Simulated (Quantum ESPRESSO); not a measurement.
# HfO2 (Fm-3m): a volume series of phonon spectra, part 5 of 8

Aim: how the vibrations of HfO2 shift with volume, and the expansion that follows.

Quantum ESPRESSO 7.5; DFT PBEsol, scalar-relativistic, plane waves, PseudoDojo norm-conserving pseudopotentials.

So far. Step 4 (Self-consistent run): On a basis chosen for the relaxed cell the pressure is -0.026 GPa, small enough for phonons. Step 5 (Born charges and dielectric tensor): The Born charges sum to zero within 5.3e-4 e; the rest is removed before use. Acoustic frequencies in this log differ from zero by the error of the sum rule, which ph.x does not impose. This version of ph.x has a suspected fault in its gradient-corrected response, so the tensors carry some doubt.

## Step 6: A displaced supercell

System of this step: HfO2. It takes space group Imm2 (No. 44, orthorhombic). Conventional cell: a = 7.102 Å, b = 10.043 Å, c = 7.102 Å, α = 90.00°, β = 90.00°, γ = 90.00°. Nearest to Hf lie 8 O at 2.16 to 2.19 Å. Nearest to Hf lie 8 O at 2.17 Å. Hf has 8 O at 2.17 Å nearest. O has 4 Hf at 2.16 to 2.17 Å nearest. Farther neighbours and most contacts between anions are not listed.

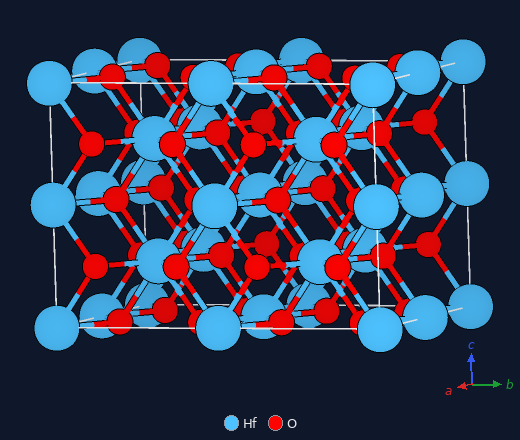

The cell of this step (hafnium blue, oxygen red). Some periodic images of atoms are drawn too.

The input, disp-00001.in:

```
&control
   calculation = 'scf'
   prefix = 'x'
   outdir = './tmp'
   pseudo_dir = './pseudo'
   tprnfor = .true.
   disk_io = 'none'
/
&system
   ibrav = 0
   nat = 24
   ntyp = 2
   ecutwfc = 84.0
   occupations = 'fixed'
   nbnd = 98
/
&electrons
   conv_thr = 1.0d-11
   mixing_beta = 0.7
   electron_maxstep = 100
/
ATOMIC_SPECIES
 Hf    178.4900  Hf.upf
 O      15.9990  O.upf
CELL_PARAMETERS angstrom
     0.000000000    5.021633580    5.021633580
     5.021633580    0.000000000    5.021633580
     5.021633580    5.021633580    0.000000000
ATOMIC_POSITIONS crystal
 Hf     0.002816242   0.000000000   0.000000000
 Hf     0.500000000   0.000000000   0.000000000
 Hf     0.000000000   0.500000000   0.000000000
 Hf     0.500000000   0.500000000   0.000000000
 Hf     0.000000000   0.000000000   0.500000000
 Hf     0.500000000   0.000000000   0.500000000
 Hf     0.000000000   0.500000000   0.500000000
 Hf     0.500000000   0.500000000   0.500000000
 O      0.125000000   0.125000000   0.125000000
 O      0.625000000   0.125000000   0.125000000
 O      0.125000000   0.625000000   0.125000000
 O      0.625000000   0.625000000   0.125000000
 O      0.125000000   0.125000000   0.625000000
 O      0.625000000   0.125000000   0.625000000
 O      0.125000000   0.625000000   0.625000000
 O      0.625000000   0.625000000   0.625000000
 O      0.375000000   0.375000000   0.375000000
 O      0.875000000   0.375000000   0.375000000
 O      0.375000000   0.875000000   0.375000000
 O      0.875000000   0.875000000   0.375000000
 O      0.375000000   0.375000000   0.875000000
 O      0.875000000   0.375000000   0.875000000
 O      0.375000000   0.875000000   0.875000000
 O      0.875000000   0.875000000   0.875000000
K_POINTS automatic
 3 3 3 0 0 0
```

Launch:

```sh
OMP_NUM_THREADS=1 mpirun -n 4 pw.x -nk 4 -in disp-00001.in > disp-00001.out
```

The log of the run:

```text
[banner, memory and clock lines left out]
Program PWSCF v.7.5

     Message from routine setup:
     using ibrav=0 with symmetry is DISCOURAGED, use correct ibrav instead

     G-vector sticks info

     bravais-lattice index     =            0
     lattice parameter (alat)  =      13.4202  a.u.
     unit-cell volume          =    1709.0771 (a.u.)^3
     number of atoms/cell      =           24
     number of atomic types    =            2
     number of electrons       =       192.00
     number of Kohn-Sham states=           98
     kinetic-energy cutoff     =      84.0000  Ry
     charge density cutoff     =     336.0000  Ry
     scf convergence threshold =      1.0E-11
     mixing beta               =       0.7000
     number of iterations used =            8  plain     mixing
     Exchange-correlation= PBESOL
                           (   1   4  10   8   0   0   0)

     celldm(1)=  13.420197  celldm(2)=   0.000000  celldm(3)=   0.000000
     celldm(4)=   0.000000  celldm(5)=   0.000000  celldm(6)=   0.000000

     crystal axes: (cart. coord. in units of alat)
               a(1) = (   0.000000   0.707107   0.707107 )
               a(2) = (   0.707107   0.000000   0.707107 )
               a(3) = (   0.707107   0.707107   0.000000 )

     reciprocal axes: (cart. coord. in units 2 pi/alat)
               b(1) = ( -0.707107  0.707107  0.707107 )
               b(2) = (  0.707107 -0.707107  0.707107 )
               b(3) = (  0.707107  0.707107 -0.707107 )

     PseudoPot. # 1 for Hf read from file:
     ./pseudo/Hf.upf
     Pseudo is Norm-conserving + core correction, Zval = 12.0
     Using radial grid of 1656 points,  8 beta functions with:
                l(1) =   0
                l(2) =   0
                l(3) =   1
                l(4) =   1
                l(5) =   2
                l(6) =   2
                l(7) =   3
                l(8) =   3

     PseudoPot. # 2 for O  read from file:
     ./pseudo/O.upf
     Pseudo is Norm-conserving + core correction, Zval =  6.0
     Using radial grid of  936 points,  5 beta functions with:
                l(1) =   0
                l(2) =   0
                l(3) =   1
                l(4) =   1
                l(5) =   2

     atomic species   valence    mass     pseudopotential
     Hf               12.00   178.49000     Hf( 1.00)
     O                 6.00    15.99900     O ( 1.00)

      4 Sym. Ops. (no inversion) found

   Cartesian axes

     site n.     atom                  positions (alat units)
         1        Hf     tau(   1) = (   0.0000000   0.0019914   0.0019914  )
         2        Hf     tau(   2) = (   0.0000000   0.3535534   0.3535534  )
         3        Hf     tau(   3) = (   0.3535534   0.0000000   0.3535534  )
         4        Hf     tau(   4) = (   0.3535534   0.3535534   0.7071068  )
         5        Hf     tau(   5) = (   0.3535534   0.3535534   0.0000000  )
         6        Hf     tau(   6) = (   0.3535534   0.7071068   0.3535534  )
         7        Hf     tau(   7) = (   0.7071068   0.3535534   0.3535534  )
         8        Hf     tau(   8) = (   0.7071068   0.7071068   0.7071068  )
         9        O      tau(   9) = (   0.1767767   0.1767767   0.1767767  )
        10        O      tau(  10) = (   0.1767767   0.5303301   0.5303301  )
        11        O      tau(  11) = (   0.5303301   0.1767767   0.5303301  )
        12        O      tau(  12) = (   0.5303301   0.5303301   0.8838835  )
        13        O      tau(  13) = (   0.5303301   0.5303301   0.1767767  )
        14        O      tau(  14) = (   0.5303301   0.8838835   0.5303301  )
        15        O      tau(  15) = (   0.8838835   0.5303301   0.5303301  )
        16        O      tau(  16) = (   0.8838835   0.8838835   0.8838835  )
        17        O      tau(  17) = (   0.5303301   0.5303301   0.5303301  )
        18        O      tau(  18) = (   0.5303301   0.8838835   0.8838835  )
        19        O      tau(  19) = (   0.8838835   0.5303301   0.8838835  )
        20        O      tau(  20) = (   0.8838835   0.8838835   1.2374369  )
        21        O      tau(  21) = (   0.8838835   0.8838835   0.5303301  )
        22        O      tau(  22) = (   0.8838835   1.2374369   0.8838835  )
        23        O      tau(  23) = (   1.2374369   0.8838835   0.8838835  )
        24        O      tau(  24) = (   1.2374369   1.2374369   1.2374369  )

     number of k points=     8
                       cart. coord. in units 2pi/alat
        k(    1) = (   0.0000000   0.0000000   0.0000000), wk =   0.0740741
        k(    2) = (   0.2357023   0.2357023  -0.2357023), wk =   0.2962963
        k(    3) = (   0.4714045   0.0000000  -0.0000000), wk =   0.1481481
        k(    4) = (  -0.0000000  -0.4714045   0.4714045), wk =   0.1481481
        k(    5) = (   0.2357023   0.2357023   0.2357023), wk =   0.2962963
        k(    6) = (   0.0000000   0.4714045  -0.0000000), wk =   0.2962963
        k(    7) = (  -0.4714045   0.0000000  -0.4714045), wk =   0.5925926
        k(    8) = (   0.0000000   0.4714045   0.4714045), wk =   0.1481481

     Dense  grid:   177951 G-vectors     FFT dimensions: (  80,  80,  80)

     Initial potential from superposition of free atoms

     starting charge     191.9865, renormalised to     192.0000
     Starting wfcs are  144 randomized atomic wfcs

     per-process dynamical memory:   365.3 Mb

     Self-consistent Calculation

     iteration #  1     ecut=    84.00 Ry     beta= 0.70
     Davidson diagonalization with overlap
     ethr =  1.00E-02,  avg # of iterations =  2.0

     total energy              =   -1429.48109383 Ry
     estimated scf accuracy    <       7.91850140 Ry

     iteration #  2     ecut=    84.00 Ry     beta= 0.70
     Davidson diagonalization with overlap
     ethr =  4.12E-03,  avg # of iterations =  5.2

     total energy              =   -1431.64101186 Ry
     estimated scf accuracy    <       8.99046089 Ry

     iteration #  3     ecut=    84.00 Ry     beta= 0.70
     Davidson diagonalization with overlap
     ethr =  4.12E-03,  avg # of iterations =  3.5

     total energy              =   -1433.00894888 Ry
     estimated scf accuracy    <       0.20834888 Ry

     iteration #  4     ecut=    84.00 Ry     beta= 0.70
     Davidson diagonalization with overlap
     ethr =  1.09E-04,  avg # of iterations =  5.8

     total energy              =   -1433.29689210 Ry
     estimated scf accuracy    <       0.71041891 Ry

     iteration #  5     ecut=    84.00 Ry     beta= 0.70
     Davidson diagonalization with overlap
     ethr =  1.09E-04,  avg # of iterations =  2.1

     total energy              =   -1433.31884807 Ry
[...]
iteration # 14     ecut=    84.00 Ry     beta= 0.70
     Davidson diagonalization with overlap
     ethr =  4.50E-08,  avg # of iterations =  3.0

     total energy              =   -1433.28399156 Ry
     estimated scf accuracy    <       0.00198657 Ry

     iteration # 15     ecut=    84.00 Ry     beta= 0.70
     Davidson diagonalization with overlap
     ethr =  4.50E-08,  avg # of iterations =  4.1

     total energy              =   -1433.28372734 Ry
     estimated scf accuracy    <       0.00305998 Ry

     iteration # 16     ecut=    84.00 Ry     beta= 0.70
     Davidson diagonalization with overlap
     ethr =  4.50E-08,  avg # of iterations =  2.1

     total energy              =   -1433.28352134 Ry
     estimated scf accuracy    <       0.00231051 Ry

[...]
total energy              =   -1433.28310265 Ry
[...]
iteration # 21     ecut=    84.00 Ry     beta= 0.70
     Davidson diagonalization with overlap
     ethr =  4.46E-09,  avg # of iterations =  3.9

     total energy              =   -1433.28310393 Ry
     estimated scf accuracy    <       0.00000050 Ry

     iteration # 22     ecut=    84.00 Ry     beta= 0.70
     Davidson diagonalization with overlap
     ethr =  2.61E-10,  avg # of iterations =  6.6

     total energy              =   -1433.28310426 Ry
     estimated scf accuracy    <       0.00000004 Ry

     iteration # 23     ecut=    84.00 Ry     beta= 0.70
     Davidson diagonalization with overlap
     ethr =  2.26E-11,  avg # of iterations =  4.8

     total energy              =   -1433.28310427 Ry
     estimated scf accuracy    <          4.0E-10 Ry

     iteration # 24     ecut=    84.00 Ry     beta= 0.70
     Davidson diagonalization with overlap
     ethr =  2.07E-13,  avg # of iterations =  6.6

     total energy              =   -1433.28310427 Ry
     estimated scf accuracy    <          3.5E-09 Ry

     iteration # 25     ecut=    84.00 Ry     beta= 0.70
     Davidson diagonalization with overlap
     ethr =  2.07E-13,  avg # of iterations =  4.9

     total energy              =   -1433.28310427 Ry
     estimated scf accuracy    <          3.1E-10 Ry

     iteration # 26     ecut=    84.00 Ry     beta= 0.70
     Davidson diagonalization with overlap
     ethr =  1.61E-13,  avg # of iterations =  4.8

     total energy              =   -1433.28310427 Ry
     estimated scf accuracy    <          1.3E-10 Ry

     iteration # 27     ecut=    84.00 Ry     beta= 0.70
     Davidson diagonalization with overlap
     ethr =  1.00E-13,  avg # of iterations =  1.0

     total energy              =   -1433.28310427 Ry
     estimated scf accuracy    <          8.6E-11 Ry

     iteration # 28     ecut=    84.00 Ry     beta= 0.70
     Davidson diagonalization with overlap
     ethr =  1.00E-13,  avg # of iterations =  2.0

     End of self-consistent calculation

          k = 0.0000 0.0000 0.0000 ( 22219 PWs)   bands (ev):

   -48.2125 -48.1961 -48.1961 -48.1961 -48.1956 -48.1906 -48.1906 -48.1902
   -17.2575 -17.2573 -17.2572 -17.2293 -17.2292 -17.2290 -17.2290 -16.8675
   -16.8675 -16.8675 -16.8674 -16.8674 -16.8673 -16.7817 -16.7816 -16.7816
   -16.7816 -16.7816 -16.7816 -16.7815 -16.7813 -16.7236 -16.7236 -16.7236
    -6.1009  -4.8129  -4.8127  -4.8114  -4.8113  -4.2699  -4.2685  -4.2673
    -3.7233  -3.7224  -3.7221  -3.5524  -3.5524  -3.5515  -3.5510  -2.8236
     5.9593   5.9594   5.9596   7.1255   7.1256   7.1258   8.1882   8.1883
     8.1884   8.1889   8.1890   8.1895   8.1897   8.1897   9.1426   9.1429
     9.1430   9.1432   9.1433   9.1435   9.5617   9.5631   9.5632   9.5636
     9.8798   9.8799   9.8803   9.8803  10.8176  10.8184  10.8185  10.8186
    10.8190  10.8190  10.8192  10.8193  11.0885  11.0886  11.0887  11.0888
    11.0890  11.0893  12.0700  12.0705  12.0708  12.7012  12.7013  12.7020
    16.4833  16.4836

          k = 0.2357 0.2357-0.2357 ( 22223 PWs)   bands (ev):

   -48.2084 -48.2001 -48.1947 -48.1947 -48.1944 -48.1920 -48.1919 -48.1915
   -17.1903 -17.1901 -17.1899 -17.1809 -17.1805 -17.1804 -17.1105 -16.9141
   -16.9126 -16.9110 -16.8665 -16.8652 -16.8637 -16.8582 -16.8462 -16.8460
   -16.8460 -16.8033 -16.8032 -16.8031 -16.7672 -16.7672 -16.7382 -16.7382
[...]
16.9504  16.9578

          k = 0.4714 0.0000-0.0000 ( 22208 PWs)   bands (ev):

[...]
16.9721  17.1965

          k =-0.0000-0.4714 0.4714 ( 22192 PWs)   bands (ev):

[...]
17.1113  17.1175

          k = 0.2357 0.2357 0.2357 ( 22223 PWs)   bands (ev):

[...]
16.9531  16.9580

          k = 0.0000 0.4714-0.0000 ( 22208 PWs)   bands (ev):

[...]
16.9727  17.1956

          k =-0.4714 0.0000-0.4714 ( 22192 PWs)   bands (ev):

[...]
17.1119  17.1177

          k = 0.0000 0.4714 0.4714 ( 22192 PWs)   bands (ev):

[...]
-5.1883  -4.9105  -4.9099  -4.3456  -4.3393  -4.2024  -4.1990  -4.1945
    -3.9504  -3.9318  -3.8818  -3.8794  -3.8652  -3.6621  -3.6621  -3.4969
     7.0800   7.5078   7.5094   7.5303   7.5325   7.5441   7.6301   7.6316
     7.8560   7.8569   7.9125   7.9170   7.9415   8.0713   8.0716   8.3858
     8.8109   8.8116   8.8400   8.8417   9.0180   9.3589   9.4390   9.4397
     9.6883   9.6911   9.8727  10.0770  10.2260  10.2264  10.5644  10.6436
    10.6454  11.0779  11.0790  11.4166  11.4183  11.4243  11.5509  11.5543
    11.6816  11.6833  11.7828  11.7868  11.8944  11.8949  12.0313  12.1113
    17.1120  17.2680

     highest occupied, lowest unoccupied level (ev):    12.7020   16.4833

!    total energy              =   -1433.28310427 Ry
     estimated scf accuracy    <          4.6E-12 Ry

     The total energy is the sum of the following terms:
     one-electron contribution =    -193.42307754 Ry
     hartree contribution      =     216.21501728 Ry
     xc contribution           =    -360.34785187 Ry
     ewald contribution        =   -1095.72719215 Ry

     convergence has been achieved in  28 iterations

     Forces acting on atoms (cartesian axes, Ry/au):

     atom    1 type  1   force =    -0.00000000   -0.00826330   -0.00826330
     atom    2 type  1   force =    -0.00000000    0.00508624    0.00508624
     atom    3 type  1   force =     0.00248532   -0.00250808    0.00260025
     atom    4 type  1   force =    -0.00248532    0.00260025   -0.00250808
     atom    5 type  1   force =     0.00248532    0.00260025   -0.00250808
     atom    6 type  1   force =    -0.00248532   -0.00250808    0.00260025
     atom    7 type  1   force =     0.00000000    0.00011499    0.00011499
     atom    8 type  1   force =    -0.00000000   -0.00021755   -0.00021755
     atom    9 type  2   force =    -0.00038327    0.00050011    0.00050011
     atom   10 type  2   force =     0.00055426    0.00030400    0.00030400
     atom   11 type  2   force =     0.00000722    0.00085961    0.00088438
     atom   12 type  2   force =     0.00000756   -0.00055638   -0.00055107
     atom   13 type  2   force =     0.00000722    0.00088438    0.00085961
     atom   14 type  2   force =     0.00000756   -0.00055107   -0.00055638
     atom   15 type  2   force =    -0.00060333    0.00005855    0.00005855
     atom   16 type  2   force =     0.00061109    0.00004845    0.00004845
     atom   17 type  2   force =     0.00060333    0.00005855    0.00005855
     atom   18 type  2   force =    -0.00061109    0.00004845    0.00004845
     atom   19 type  2   force =    -0.00000756   -0.00055638   -0.00055107
     atom   20 type  2   force =    -0.00000722    0.00085961    0.00088438
     atom   21 type  2   force =    -0.00000756   -0.00055107   -0.00055638
     atom   22 type  2   force =    -0.00000722    0.00088438    0.00085961
     atom   23 type  2   force =     0.00038327    0.00050011    0.00050011
     atom   24 type  2   force =    -0.00055426    0.00030400    0.00030400

     Total force =     0.016663     Total SCF correction =     0.000002
     Message from routine punch:
     Nothing written, as per user request (disk_io='none')
```

Wall time 7.8 min (4 MPI ranks of Arm Neoverse V1, shared host).

This step gave:

| Quantity | Value |
| --- | --- |
| gap on the k-mesh | 3.781 eV |

Force by atom:

```csv
atom,x (eV/Å),y (eV/Å),z (eV/Å),size
Hf1,0.000,-0.212,-0.212,0.300
Hf2,0.000,0.131,0.131,0.185
Hf3,0.064,-0.064,0.067,0.113
Hf4,-0.064,0.067,-0.064,0.113
Hf5,0.064,0.067,-0.064,0.113
Hf6,-0.064,-0.064,0.067,0.113
Hf7,0.000,0.003,0.003,0.004
Hf8,0.000,-0.006,-0.006,0.008
O9,-0.010,0.013,0.013,0.021
O10,0.014,0.008,0.008,0.018
O11,0.000,0.022,0.023,0.032
O12,0.000,-0.014,-0.014,0.020
O13,0.000,0.023,0.022,0.032
O14,0.000,-0.014,-0.014,0.020
O15,-0.016,0.002,0.002,0.016
O16,0.016,0.001,0.001,0.016
O17,0.016,0.002,0.002,0.016
O18,-0.016,0.001,0.001,0.016
O19,0.000,-0.014,-0.014,0.020
O20,0.000,0.022,0.023,0.032
O21,0.000,-0.014,-0.014,0.020
O22,0.000,0.023,0.022,0.032
O23,0.010,0.013,0.013,0.021
O24,-0.014,0.008,0.008,0.018
```

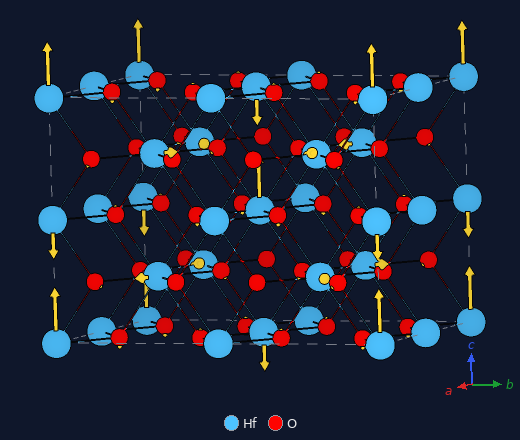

Force as arrows, the longest 0.300 eV/Å. Some periodic images of atoms are drawn too.

At this level the gap is 3.78 eV on the k-mesh of the self-consistent run, which can miss the band edges.

## Step 7: A displaced supercell

One atom (for the harmonic constants) or a pair of atoms (for the cubic ones) is moved by a few hundredths of an ångström; the forces on all atoms give a column of force constants. The threshold is tight because the forces are small.

disp-00002.in, as its differences from disp-00001.in of step 6:

```diff
@@ -29,3 +29,3 @@
 ATOMIC_POSITIONS crystal
- Hf     0.002816242   0.000000000   0.000000000
+ Hf     0.000000000   0.000000000   0.000000000
  Hf     0.500000000   0.000000000   0.000000000
@@ -37,3 +37,3 @@
  Hf     0.500000000   0.500000000   0.500000000
- O      0.125000000   0.125000000   0.125000000
+ O      0.127816242   0.125000000   0.125000000
  O      0.625000000   0.125000000   0.125000000
```

Launch:

```sh
OMP_NUM_THREADS=1 mpirun -n 4 pw.x -nk 4 -in disp-00002.in > disp-00002.out
```

The log of the run:

```text
[banner, memory and clock lines left out]
Program PWSCF v.7.5

     Message from routine setup:
     using ibrav=0 with symmetry is DISCOURAGED, use correct ibrav instead

     G-vector sticks info

     bravais-lattice index     =            0
     lattice parameter (alat)  =      13.4202  a.u.
     unit-cell volume          =    1709.0771 (a.u.)^3
     number of atoms/cell      =           24
     number of atomic types    =            2
     number of electrons       =       192.00
[...]
atom    1 type  1   force =    -0.00057874    0.00030967    0.00030967
     atom    2 type  1   force =     0.00035963    0.00049224    0.00049224
     atom    3 type  1   force =     0.00000871    0.00085780    0.00088538
[...]
atom   23 type  2   force =     0.00001669   -0.00050429   -0.00050429
     atom   24 type  2   force =    -0.00002655    0.00163201    0.00163201

     Total force =     0.012272     Total SCF correction =     0.000001
     Message from routine punch:
     Nothing written, as per user request (disk_io='none')
[key lines of the parts left out:]
!    total energy              =   -1433.28312910 Ry
convergence has been achieved in  30 iterations
```

Elapsed: 11 min, on 4 MPI ranks; 44 min of CPU time.

[end of part 5 of 8]

[Logs are printed without paths, hosts, clocks, repeated set-up lines and the standing remarks that a program may print on its own settings, such as how far it seeks lower states.]

[Hosts, paths, dates, database ids (printed as entryN), source tags and the programs' standing remarks are cut or masked in the printed files.]

[A step with changed settings may run another functional than the one named; its input shows which.]

[Of the runs on displaced cells, only some may be shown.]
